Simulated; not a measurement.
# How the lattice of Rb₂Te takes up heat

Rb₂Te (space group Fm3̄m, No. 225); a = 8.264 Å. The phonons behind the curve were computed with LDA by density-functional perturbation theory on 3 × 3 × 3 wavevectors (a plane-wave cutoff of 420 eV and 6 × 6 × 6 k-points), at the computed lattice constants.

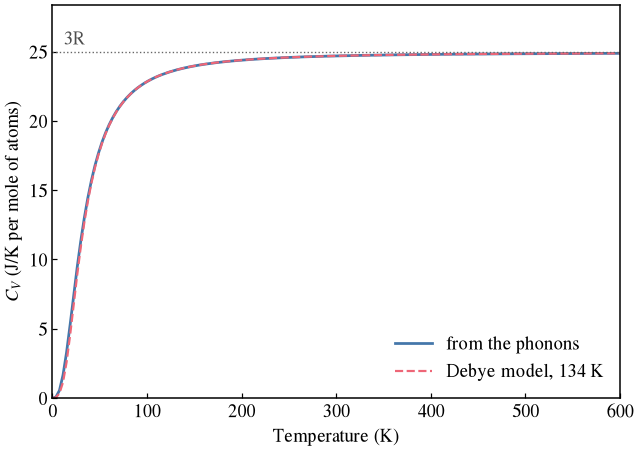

At 300 K the heat capacity is 24.7 J/K per mole of atoms, 99 % of the classical 3R = 24.9. Half of 3R is reached at 33 K and 90 % at 91 K. The highest phonon frequency is 114 cm⁻¹, which corresponds to 164 K: far below that temperature the stiffest modes are hardly excited. The dashed line is a Debye model with 134 K, taken from the second moment of the spectrum. It departs most near 19 K, where it is 0.7 J/K lower than the sum over the computed modes. The calculation is harmonic and at constant volume, so a measured heat capacity at constant pressure lies somewhat higher at high temperature.

The run says nothing on whether this crystal structure is the stable one.

Run time: 6.9 s on 1 × NVIDIA GB200 (shared by up to 2 runs) with 16 threads of Arm Neoverse V2, shared host (DFPT phonons, LDA, Rb2Te, 3 atoms, k-mesh 6×6×6, cutoff 420 eV, q-mesh 3×3×3).
